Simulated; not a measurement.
**Run report: CH$_{3}$Cl$_{2}$FSi, single-point calculation**

System: CH$_{3}$Cl$_{2}$FSi.
Method: RHF-CCSD(T), frozen core/def2-TZVPP.

The geometry comes from this level: PBE0-D4/def2-TZVP.

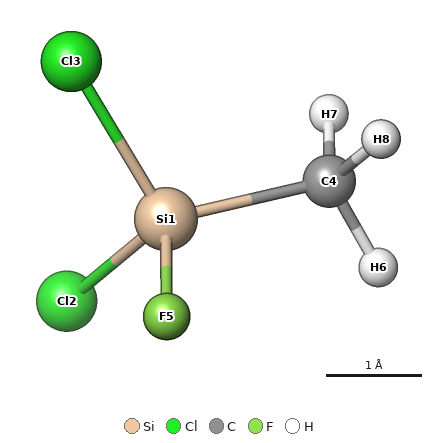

Figure 1. The structure as given in the input (ball-and-stick view, seen at a tilt; atoms are numbered from 1 in the order of the input). Bond lengths as drawn: Cl–Si 2.03 Å, C–H 1.09 Å, C–Si 1.84 Å and F–Si 1.59 Å.

### Input
```yaml
crystal:
  periodic: [false, false, false]
  atoms:
    - {symbol: Si, position_ang: [-1.108897, 1.121201, -0.363177]}
    - {symbol: Cl, position_ang: [-0.858206, -0.730785, -1.166010]}
    - {symbol: Cl, position_ang: [-3.098633, 1.492953, -0.166703]}
    - {symbol: C, position_ang: [-0.278111, 2.411124, -1.371447]}
    - {symbol: F, position_ang: [-0.493916, 1.084916, 1.097708]}
    - {symbol: H, position_ang: [0.789812, 2.195598, -1.447558]}
    - {symbol: H, position_ang: [-0.702403, 2.438463, -2.376545]}
    - {symbol: H, position_ang: [-0.409216, 3.391596, -0.908652]}
basis:
  gaussian: {orbitals: def2-TZVPP}
correlation: {method: ccsd_t}
```

Run on 4 CPU threads, shared host.

Launch command:
```bash
dft run in.yaml --threads 4 --pin off --events-out ev --progress --plain --max-ram 66560MiB --backend cuda --devices 0, --max-vram 37GiB
```

### The program's output
```
Functional definition: HF
  name "HF"
  cite "Fock, Z. Phys. 61, 126 (1930) doi:10.1007/BF01340294"
  parent pbe
  exchange = exact_x
  correlation = 0
1366 factors; integrals over basis functions are off by at most 1.1e-3 eV
mean field evaluation 1: about -36658.5618 eV, gradient 3.5e1 eV
mean field evaluation 2: about -36658.8145 eV, gradient 3.6e1 eV
mean field evaluation 4: about -36661.4718 eV, gradient 3.3e0 eV
mean field evaluation 8: about -36661.5205 eV, gradient 2.3e-1 eV
mean field evaluation 16: about -36658.5621 eV, gradient 3.5e1 eV
mean field -36661.52067413 eV, -1347.2860347031 hartree, gradient 2.5e-6 eV, S^2 0.000000; 0 other end points of the search recorded, 0 dependent functions left out
17 core orbitals not correlated: weight in the atoms' cores, before any rotation towards them, 1.000 or more for the frozen orbitals, at most 0.000 for the correlated occupied ones
reference -36661.52067413 eV, -1347.2860347031 hartree; 16, 16 occupied and 197, 197 virtual orbitals, 1366 factors
second order -24.95668323 eV of doubles, -0.00000000 eV of singles
cycle   1  -25.64504380 eV  change   -6.9e-1 eV  update   9.4e-2
cycle   2  -26.14008077 eV  change   -5.0e-1 eV  update   2.6e-2
cycle   3  -26.24860681 eV  change   -1.1e-1 eV  update   1.3e-2
cycle   4  -26.24008241 eV  change    8.5e-3 eV  update   2.6e-3
cycle   5  -26.23832187 eV  change    1.8e-3 eV  update   9.6e-4
cycle   6  -26.23858078 eV  change   -2.6e-4 eV  update   2.7e-4
cycle   7  -26.23843622 eV  change    1.4e-4 eV  update   8.8e-5
cycle   8  -26.23841710 eV  change    1.9e-5 eV  update   2.4e-5
```

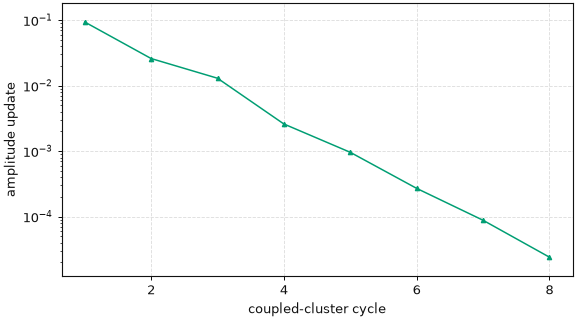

Figure 2. Convergence of the coupled-cluster equations: amplitude update against the coupled-cluster cycle. The residual falls at every step.

```
perturbative correction -1.00059832 eV, -0.0367713099 hartree
Total energy: -36688.75968955 eV, -1348.2870500566 hartree
```

### Results in brief

```csv
quantity,value
outcome,converged
total energy,−36688.7597 eV
mean-field energy,−36661.5207 eV
CCSD correlation,−26.2384 eV
(T) correction,−1.0006 eV
T1 diagnostic,0.010
SCF solution under orbital rotations,stable
wall time,7 s (CPU time 7 s)
peak memory,0.79 GiB
```

Hardware: one NVIDIA H100 GPU, with 4 threads of AMD EPYC 7R13. The machine and GPU were shared, and the program was a development build.
